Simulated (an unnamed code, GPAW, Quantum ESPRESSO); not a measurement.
# Bands by layer and vacuum level of the (010) face of P (16-atom slab), part 3 of 7

Wanted: the bands by layer, the work function or ionisation potential, and valence spectra of the (010) face of P (16-atom slab).

What experiments report for this system:
- Relaxation, buckling: height difference between P1 and P2 top surface atoms: 0.05 Å (photoelectron diffraction; cleaved commercial single crystal in vacuum; uncertainty equals the value, consistent with zero; only subtle R-factor improvement, several local minima). “Surface Structure Determination of Black Phosphorus Using Photoelectron Diffraction”, 2015, arxiv:1511.02668.

unnamed code, Quantum ESPRESSO 7.5 and GPAW 26.7.0; DFT, PBEsol, plane-wave PAW, default files, scalar-relativistic (the session's first sound run).

So far, work function, upper face (eV): step 3 (relaxing the atoms) 4.46; step 4 (bands by layer) 4.42.

### 5. The same cell in Quantum ESPRESSO

This step: DFT, PBEsol, plane waves, ultrasoft GBRV pseudopotentials, scalar-relativistic (Quantum ESPRESSO 7.5).

The main run's cell is run in Quantum ESPRESSO, with other potentials, to see which digits hang on the program.

Contents of scf.in:

```
&control
  calculation = 'scf'
  prefix = 'pes'
  outdir = './tmp'
  pseudo_dir = './pp'
  tprnfor = .true.
/
&system
  ibrav = 0
  nat = 16
  ntyp = 1
  ecutwfc = 40.0
  ecutrho = 200.0
  occupations = 'smearing'
  nbnd = 57
  smearing = 'fd'
  degauss = 0.00147
/
&electrons
  conv_thr = 9.6e-08
  mixing_beta = 0.3
  electron_maxstep = 120
  mixing_mode = 'local-TF'
/
ATOMIC_SPECIES
P 30.9738 p_pbesol_v1.5.uspp.F.UPF
CELL_PARAMETERS angstrom
 3.316400000 0.000000000 0.000000000
 0.000000000 4.379300000 0.000000000
 0.000000000 0.000000000 30.856768160
ATOMIC_POSITIONS crystal
P 1.000000000 0.919073801 0.786055022
P 0.500000000 0.580926199 0.786055022
P 0.500000000 0.419890500 0.716996113
P 1.000000000 0.080109500 0.716996113
P 0.500000000 0.919863861 0.619653170
P 1.000000000 0.580136139 0.619653170
P 1.000000000 0.419320000 0.550414091
P 0.500000000 0.080680000 0.550414091
P 1.000000000 0.919320000 0.449585909
P 0.500000000 0.580680000 0.449585909
P 0.500000000 0.419863861 0.380346830
P 1.000000000 0.080136139 0.380346830
P 0.500000000 0.919890500 0.283003887
P 1.000000000 0.580109500 0.283003887
P 1.000000000 0.419073802 0.213944978
P 0.500000000 0.080926199 0.213944978
K_POINTS automatic
8 6 1 0 0 0
```

Command:

```
$ OMP_NUM_THREADS=1 mpirun -n 8 pw.x -nk 4 -in scf.in > scf.out
```

What it wrote:

```text
Program PWSCF v.7.5 starts

     This program is part of the open-source Quantum ESPRESSO suite
     for quantum simulation of materials; please cite
         "P. Giannozzi et al., J. Phys.:Condens. Matter 21 395502 (2009);
         "P. Giannozzi et al., J. Phys.:Condens. Matter 29 465901 (2017);
         "P. Giannozzi et al., J. Chem. Phys. 152 154105 (2020);
          URL
     in publications or presentations arising from this work. More details at

     Parallel version (MPI & OpenMP), running on       8 processor cores
     Number of MPI processes:                 8
     Threads/MPI process:                     1

     MPI processes distributed on     1 nodes
     228606 MiB available memory on the printing compute node when the environment starts

     Current dimensions of program PWSCF are:
     Max number of different atomic species (ntypx) = 10
     Max number of k-points (npk) =  40000
     Max angular momentum in pseudopotentials (lmaxx) =  4
     Message from routine setup:
     using ibrav=0 with symmetry is DISCOURAGED, use correct ibrav instead

     K-points division:     npool     =       4
     R & G space division:  proc/nbgrp/npool/nimage =       2
     Subspace diagonalization in iterative solution of the eigenvalue problem:
     a serial algorithm will be used

     Parallelization info
     --------------------
     sticks:   dense  smooth     PW     G-vecs:    dense   smooth      PW
     Min         414     330     99                72272    51732    8581
     Max         415     331    100                72279    51747    8590
     Sum         829     661    199               144551   103479   17171

     Using Slab Decomposition

     bravais-lattice index     =            0
     lattice parameter (alat)  =       6.2671  a.u.
     unit-cell volume          =    3024.2566 (a.u.)^3
     number of atoms/cell      =           16
     number of atomic types    =            1
     number of electrons       =        80.00
     number of Kohn-Sham states=           57
     kinetic-energy cutoff     =      40.0000  Ry
     charge density cutoff     =     200.0000  Ry
     scf convergence threshold =      9.6E-08
     mixing beta               =       0.3000
     number of iterations used =            8  local-TF  mixing
     Exchange-correlation= SLA  PW   PSX  PSC
                           (   1   4  10   8   0   0   0)

     celldm(1)=   6.267088  celldm(2)=   0.000000  celldm(3)=   0.000000
     celldm(4)=   0.000000  celldm(5)=   0.000000  celldm(6)=   0.000000

     crystal axes: (cart. coord. in units of alat)
               a(1) = (   1.000000   0.000000   0.000000 )
               a(2) = (   0.000000   1.320498   0.000000 )
               a(3) = (   0.000000   0.000000   9.304296 )

     reciprocal axes: (cart. coord. in units 2 pi/alat)
               b(1) = (  1.000000  0.000000  0.000000 )
               b(2) = (  0.000000  0.757290  0.000000 )
               b(3) = (  0.000000  0.000000  0.107477 )

     PseudoPot. # 1 for P  read from file:
     ./pp/p_pbesol_v1.5.uspp.F.UPF
     Pseudo is Ultrasoft + core correction, Zval =  5.0
     Generated by new atomic code, or converted to UPF format
     Using radial grid of  903 points,  6 beta functions with:
                l(1) =   0
                l(2) =   0
                l(3) =   1
                l(4) =   1
                l(5) =   2
                l(6) =   2
     Q(r) pseudized with  8 coefficients,  rinner =    1.300   1.300   1.300
                                                       1.300   1.300

     atomic species   valence    mass     pseudopotential
     P                 5.00    30.97380     P ( 1.00)

      8 Sym. Ops., with inversion, found ( 6 have fractional translation)

   Cartesian axes

     site n.     atom                  positions (alat units)
         1        P      tau(   1) = (   1.0000000   1.2136352   7.3136888  )
         2        P      tau(   2) = (   0.5000000   0.7671120   7.3136888  )
         3        P      tau(   3) = (   0.5000000   0.5544646   6.6711443  )
         4        P      tau(   4) = (   1.0000000   0.1057844   6.6711443  )
         5        P      tau(   5) = (   0.5000000   1.2146785   5.7654367  )
         6        P      tau(   6) = (   1.0000000   0.7660687   5.7654367  )
         7        P      tau(   7) = (   1.0000000   0.5537113   5.1212158  )
         8        P      tau(   8) = (   0.5000000   0.1065378   5.1212158  )
         9        P      tau(   9) = (   1.0000000   1.2139603   4.1830805  )
        10        P      tau(  10) = (   0.5000000   0.7667869   4.1830805  )
        11        P      tau(  11) = (   0.5000000   0.5544294   3.5388596  )
        12        P      tau(  12) = (   1.0000000   0.1058196   3.5388596  )
        13        P      tau(  13) = (   0.5000000   1.2147137   2.6331520  )
        14        P      tau(  14) = (   1.0000000   0.7660335   2.6331520  )
        15        P      tau(  15) = (   1.0000000   0.5533862   1.9906075  )
        16        P      tau(  16) = (   0.5000000   0.1068629   1.9906075  )

     number of k points=    20  Fermi-Dirac smearing, width (Ry)=  0.0015
                       cart. coord. in units 2pi/alat
        k(    1) = (   0.0000000   0.0000000   0.0000000), wk =   0.0416667
        k(    2) = (   0.0000000   0.1262150   0.0000000), wk =   0.0833333
        k(    3) = (   0.0000000   0.2524300   0.0000000), wk =   0.0833333
        k(    4) = (   0.0000000  -0.3786450   0.0000000), wk =   0.0416667
        k(    5) = (   0.1250000   0.0000000   0.0000000), wk =   0.0833333
        k(    6) = (   0.1250000   0.1262150   0.0000000), wk =   0.1666667
        k(    7) = (   0.1250000   0.2524300   0.0000000), wk =   0.1666667
        k(    8) = (   0.1250000  -0.3786450   0.0000000), wk =   0.0833333
        k(    9) = (   0.2500000   0.0000000   0.0000000), wk =   0.0833333
        k(   10) = (   0.2500000   0.1262150   0.0000000), wk =   0.1666667
        k(   11) = (   0.2500000   0.2524300   0.0000000), wk =   0.1666667
        k(   12) = (   0.2500000  -0.3786450   0.0000000), wk =   0.0833333
        k(   13) = (   0.3750000   0.0000000   0.0000000), wk =   0.0833333
        k(   14) = (   0.3750000   0.1262150   0.0000000), wk =   0.1666667
        k(   15) = (   0.3750000   0.2524300   0.0000000), wk =   0.1666667
        k(   16) = (   0.3750000  -0.3786450   0.0000000), wk =   0.0833333
        k(   17) = (  -0.5000000   0.0000000   0.0000000), wk =   0.0416667
        k(   18) = (  -0.5000000   0.1262150   0.0000000), wk =   0.0833333
[...]
estimated scf accuracy    <       0.00004727 Ry

     iteration # 11     ecut=    40.00 Ry     beta= 0.30
     Davidson diagonalization with overlap
     ethr =  5.91E-08,  avg # of iterations =  2.7

     negative rho (up, down):  1.473E-03 0.000E+00

     total energy              =    -247.63607609 Ry
     estimated scf accuracy    <       0.00001049 Ry

     iteration # 12     ecut=    40.00 Ry     beta= 0.30
     Davidson diagonalization with overlap
     ethr =  1.31E-08,  avg # of iterations =  4.7

     negative rho (up, down):  4.562E-04 0.000E+00

     total energy              =    -247.63605993 Ry
     estimated scf accuracy    <       0.00000734 Ry

     iteration # 13     ecut=    40.00 Ry     beta= 0.30
     Davidson diagonalization with overlap
     ethr =  9.17E-09,  avg # of iterations =  3.1

     negative rho (up, down):  2.983E-04 0.000E+00

     total energy              =    -247.63606069 Ry
     estimated scf accuracy    <       0.00000091 Ry

     iteration # 14     ecut=    40.00 Ry     beta= 0.30
     Davidson diagonalization with overlap
     ethr =  1.14E-09,  avg # of iterations =  4.2

     negative rho (up, down):  2.513E-04 0.000E+00

     total energy              =    -247.63606123 Ry
     estimated scf accuracy    <       0.00000025 Ry

     iteration # 15     ecut=    40.00 Ry     beta= 0.30
     Davidson diagonalization with overlap
     ethr =  3.18E-10,  avg # of iterations =  3.8

     negative rho (up, down):  2.453E-04 0.000E+00

     End of self-consistent calculation

          k = 0.0000 0.0000 0.0000 ( 12993 PWs)   bands (ev):

   -12.1647 -12.0924 -11.9848 -11.9392  -9.6696  -9.4955  -9.2560  -9.1420
    -5.8557  -5.8096  -5.7433  -5.7227  -3.2888  -3.0574  -2.6914  -2.3533
    -1.8735  -1.7423  -1.5518  -1.5253  -1.3029  -1.2743  -1.1844  -0.9957
    -0.5313  -0.4711  -0.3835  -0.3518   0.8122   0.9608   1.1465   1.2502
     1.2986   1.3883   1.4377   1.7915   2.4147   2.8530   3.4725   3.7367
     3.8751   4.1992   4.2893   4.4014   4.4535   4.5379   4.5883   4.6997
     5.5528   5.6996   5.8369   5.8707   6.4904   6.5525   6.6489   6.6828
     7.5112

          k = 0.0000 0.1262 0.0000 ( 12975 PWs)   bands (ev):

   -12.0049 -11.9343 -11.8300 -11.7868  -9.7453  -9.6084  -9.4332  -9.3625
    -6.0947  -6.0536  -5.9820  -5.9495  -3.5118  -3.4169  -3.3401  -3.2924
    -1.7428  -1.7082  -1.4950  -1.0326  -0.9785  -0.6067  -0.5491  -0.4936
    -0.4035  -0.3456  -0.2619  -0.2330   1.0988   1.1859   1.2993   1.3339
     1.5316   1.8245   1.8905   1.9577   2.1045   2.3155   2.6783   3.0072
     4.2993   4.5491   4.6633   4.7158   4.7414   4.9066   5.2820   5.3649
     5.4014   5.4814   5.4999   5.5137   6.3054   6.3212   6.3824   6.3874
     7.7761

          k = 0.0000 0.2524 0.0000 ( 12892 PWs)   bands (ev):

   -11.5408 -11.4772 -11.3849 -11.3506 -10.0983 -10.0544  -9.9940  -9.9917
    -6.3412  -6.1932  -5.9574  -5.8128  -4.8690  -4.6516  -4.3376  -4.1725
[...]
6.9072

          k = 0.0000-0.3786 0.0000 ( 12880 PWs)   bands (ev):

[...]
6.6238

          k = 0.1250 0.0000 0.0000 ( 12955 PWs)   bands (ev):

[...]
7.7105

          k = 0.1250 0.1262 0.0000 ( 12960 PWs)   bands (ev):

[...]
7.1879

          k = 0.1250 0.2524 0.0000 ( 12906 PWs)   bands (ev):

[...]
6.9689

          k = 0.1250-0.3786 0.0000 ( 12936 PWs)   bands (ev):

[...]
7.2236

          k = 0.2500 0.0000 0.0000 ( 12937 PWs)   bands (ev):

[...]
7.2923

          k = 0.2500 0.1262 0.0000 ( 12908 PWs)   bands (ev):

[...]
7.7626

          k = 0.2500 0.2524 0.0000 ( 12906 PWs)   bands (ev):

[...]
8.0887

          k = 0.2500-0.3786 0.0000 ( 12862 PWs)   bands (ev):

[...]
8.3129

          k = 0.3750 0.0000 0.0000 ( 12894 PWs)   bands (ev):

[...]
6.0827

          k = 0.3750 0.1262 0.0000 ( 12906 PWs)   bands (ev):

[...]
7.3113

          k = 0.3750 0.2524 0.0000 ( 12905 PWs)   bands (ev):

[...]
7.4267

          k = 0.3750-0.3786 0.0000 ( 12936 PWs)   bands (ev):

[...]
8.3103

          k =-0.5000 0.0000 0.0000 ( 12880 PWs)   bands (ev):

[...]
6.6165

          k =-0.5000 0.1262 0.0000 ( 12896 PWs)   bands (ev):

[...]
6.7341

          k =-0.5000 0.2524 0.0000 ( 12906 PWs)   bands (ev):

[...]
6.0295   6.0295   6.1621   6.1621   6.4460   6.4460   6.7050   6.7050
     7.9275

          k =-0.5000-0.3786 0.0000 ( 12932 PWs)   bands (ev):

    -8.7742  -8.7742  -8.7742  -8.7742  -8.7261  -8.7261  -8.7261  -8.7261
    -6.7387  -6.7387  -6.7387  -6.7387  -6.6685  -6.6685  -6.6685  -6.6685
    -2.2677  -2.2677  -2.2677  -2.2677  -2.0696  -2.0696  -2.0696  -2.0696
    -1.7381  -1.7381  -1.7381  -1.7381  -1.5516  -1.5516  -1.5516  -1.5516
     1.5505   1.5505   1.5505   1.5505   1.7503   1.7503   1.7503   1.7503
     5.4074   5.4074   5.4074   5.4074   5.7107   5.7107   5.7107   5.7107
     7.5342   7.5342   7.5342   7.5342   7.5882   7.5882   7.5883   7.5883
     8.3999

     the Fermi energy is     3.7643 ev

!    total energy              =    -247.63606127 Ry
     estimated scf accuracy    <       0.00000004 Ry
     smearing contrib. (-TS)   =      -0.00007508 Ry
     internal energy E=F+TS    =    -247.63598619 Ry

     The total energy is F=E-TS. E is the sum of the following terms:
     one-electron contribution =   -1666.11939131 Ry
     hartree contribution      =     860.88853296 Ry
     xc contribution           =     -93.77316898 Ry
     ewald contribution        =     651.36804114 Ry

     convergence has been achieved in  15 iterations

     negative rho (up, down):  2.453E-04 0.000E+00

     Forces acting on atoms (cartesian axes, Ry/au):

     atom    1 type  1   force =     0.00000000    0.00007539    0.00017172
     atom    2 type  1   force =     0.00000000   -0.00007539    0.00017172
     atom    3 type  1   force =     0.00000000    0.00084747   -0.00014435
     atom    4 type  1   force =     0.00000000   -0.00084747   -0.00014435
     atom    5 type  1   force =     0.00000000    0.00044301    0.00070136
     atom    6 type  1   force =     0.00000000   -0.00044301    0.00070136
     atom    7 type  1   force =     0.00000000    0.00238119   -0.00194897
     atom    8 type  1   force =     0.00000000   -0.00238119   -0.00194897
     atom    9 type  1   force =     0.00000000    0.00238119    0.00194897
     atom   10 type  1   force =     0.00000000   -0.00238119    0.00194897
     atom   11 type  1   force =     0.00000000    0.00044301   -0.00070136
     atom   12 type  1   force =     0.00000000   -0.00044301   -0.00070136
     atom   13 type  1   force =     0.00000000    0.00084747    0.00014435
     atom   14 type  1   force =     0.00000000   -0.00084747    0.00014435
     atom   15 type  1   force =     0.00000000    0.00007539   -0.00017172
     atom   16 type  1   force =     0.00000000   -0.00007539   -0.00017172

     Total force =     0.006612     Total SCF correction =     0.000448

     XML data file, charge density, pseudopotentials, collected wavefunctions

     Called by init_run:

     Called by electrons:

     Called by c_bands:

     Called by *egterg:

     Called by h_psi:

     General routines

     Parallel routines

=------------------------------------------------------------------------------=
   JOB DONE.
=------------------------------------------------------------------------------=
```

Numbers from this step:

- free energy: -3369.2603 eV
- Fermi energy: 3.764 eV

### 6. Quantum ESPRESSO: planar potential

pp.x writes the bare plus Hartree potential and average.x takes its planar mean, whose flat part in the vacuum is the vacuum level.

Contents of pp.in:

```
&inputpp
  prefix = 'pes'
  outdir = './tmp'
  filplot = 'v.dat'
  plot_num = 11
/
```

Contents of average.in:

```
1
v.dat
1.0
400
3
3.779
```

Command:

```
$ OMP_NUM_THREADS=1 pp.x -in pp.in > pp.out
$ OMP_NUM_THREADS=1 average.x < average.in > average.out
```

What it wrote:

```text
[banner, memory and clock lines left out]
Program POST-PROC v.7.5 starts

          URL

     ./tmp/pes.save/

     IMPORTANT: XC functional enforced from input :
     Exchange-correlation= PBESOL
                           (   1   4  10   8   0   0   0)
     Any further DFT definition will be discarded
     Please, verify this is what you really want

     G-vector sticks info

     negative rho (up, down):  2.453E-04 0.000E+00

     Calling punch_plot, plot_num =  11
     Writing data to file  v.dat
     Message from routine chdens:
     namelist plot not found or invalid, exiting
```

Numbers from this step:

```
work function, upper face : 4.417 eV
work function, lower face : 4.417 eV
```

The planar mean, electrostatic potential oscillates, so the rows of the table below give means over windows of 2.62 Å about each position, cut where the curve ends. Its maxima inside the range that stand out by 2 % of the span (Å: eV): 7.6: -0.847, 10.3: 3.11, 12.8: -0.850, 15.4: 3.32, 18.1: -0.850, 20.6: 3.11, 23.2: -0.847. Its minima: 6.6: -18.2, 8.7: -18.3, 11.7: -18.3, 13.9: -18.3, 17.0: -18.3, 19.1: -18.3, 22.1: -18.3, 24.2: -18.2.

From the Fermi level. Planar mean, electrostatic potential against z; means over each step:

```tsv
z (Å)	planar mean, electrostatic potential (eV)
1.31	4.42
3.93	4.28
6.55	-6.49
9.17	-5.95
11.79	-6.80
14.41	-5.72
17.03	-6.77
19.65	-5.81
22.27	-6.98
24.89	-5.23
27.51	4.39
30.13	4.42
```

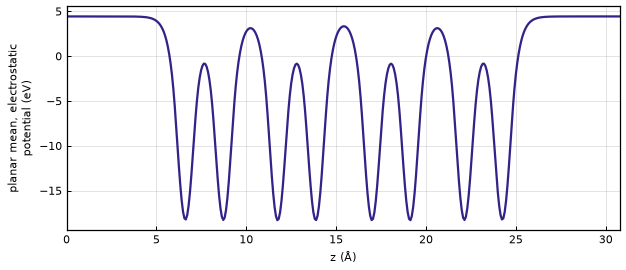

Planar mean, electrostatic potential, plotted against z.

(Part 3 of 7 ends here.)

[Logs are printed without paths, hosts, clocks, repeated set-up lines and the standing remarks that a program may print on its own settings, such as how far it seeks lower states.]

[Hosts, paths, dates, database ids (printed as entryN), source tags and the programs' standing remarks are cut or masked in the printed files.]

[Maps of the electrostatic potential energy from the unnamed code leave out the sawtooth potential of an applied field or a dipole correction, so their vacuum need not be flat; work functions include it.]
